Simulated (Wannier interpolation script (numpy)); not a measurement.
# Spin Hall conductivity of Au by two programs

Au (space group Im3̄m, No. 229), a = 3.315 Å. The same cell went through two programs with PBE and spin–orbit coupling: the unnamed code with PAW potentials and a cutoff of 420 eV, Quantum ESPRESSO with norm-conserving potentials and 884 eV. Both sets of Wannier functions (6 × 6 × 6 k-points) were summed by one script, so the plot compares the states and their Wannier functions, not the sum. Here σ^z_xy means spin along z carried along x by a field along y, in units of (ħ/e) S/cm; papers that use ħ/2e print twice the number.

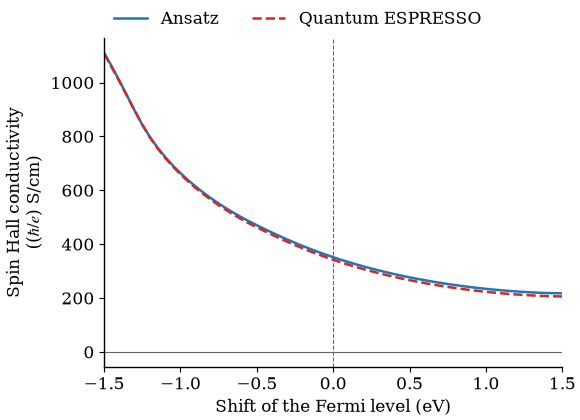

At the Fermi level the spin Hall conductivity σ^z_xy is 352 with the unnamed code and 342 (ħ/e) S/cm with Quantum ESPRESSO. Over the range shown the curves lie at most 12 (ħ/e) S/cm apart, at +1.45 eV, or 1 % of the largest value. Only the intrinsic part is computed, which comes from the bands of the perfect crystal; scattering at impurities adds to it in experiment. This is not the usual form of Au, which has the space group Fm3̄m.

Wall times in the study that this comes from, which may hold more runs than are used here (PBE, spin-orbit, Au, 1 atom), on shared hosts:

| program | run | k-mesh | cutoff | hardware | wall time |
| --- | --- | --- | --- | --- | --- |
| Wannier interpolation script | sums over meshes up to 132×132×132 | 6×6×6 | 420 eV | 2 threads of Arm Neoverse V1 | 57 s |
| Quantum ESPRESSO's pw.x | SCF | 9×9×9 | 884.4 eV | 2 MPI ranks of Arm Neoverse V1 | 17 s |
| Quantum ESPRESSO's pw.x | states at fixed density | 6×6×6 | 884.4 eV | 2 MPI ranks of Arm Neoverse V1 | 2.2 min |
| Wannier interpolation script | sums over meshes up to 132×132×132 | 6×6×6 | 884.4 eV | 2 threads of Arm Neoverse V1 | 53 s |

Each time is that of one step. Some steps read the files of earlier runs, which need not all be listed here.
